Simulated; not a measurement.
# Atoms in SrAg₂

SrAg₂, orthorhombic, space group Imma (No. 74); a = 4.819 Å, b = 7.711 Å and c = 8.239 Å. This is the relaxed structure, by r²SCAN.

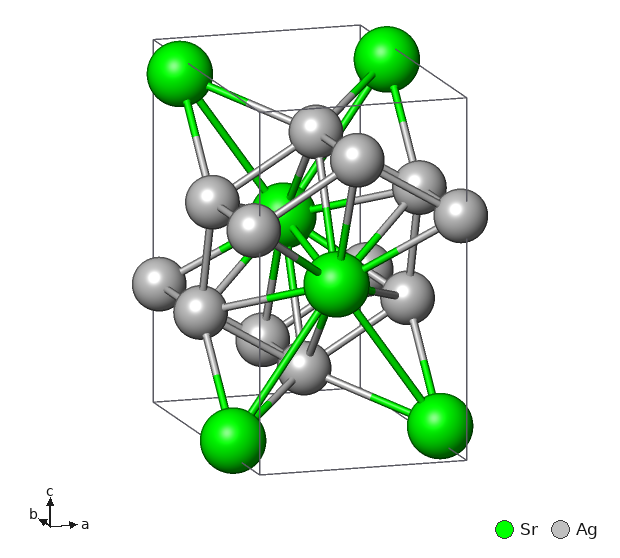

The frame is the conventional cell.

Around each Sr lie twelve Ag and four Sr, 3.31–4.16 Å away. Each Ag has six Sr and four Ag neighbours, 2.80–3.51 Å away.

With 4 formula units in a cell of 306.2 Å³ the density is 6.58 g/cm³. The run says nothing on whether this crystal structure is the stable one.

Cost of the run (cell relaxation, r2SCAN, SrAg2, 6 atoms, k-mesh 10×10×10, cutoff 500 eV): 1.9 min of wall time on 4 threads of Intel Xeon Platinum 8488C (Sapphire Rapids), shared host.
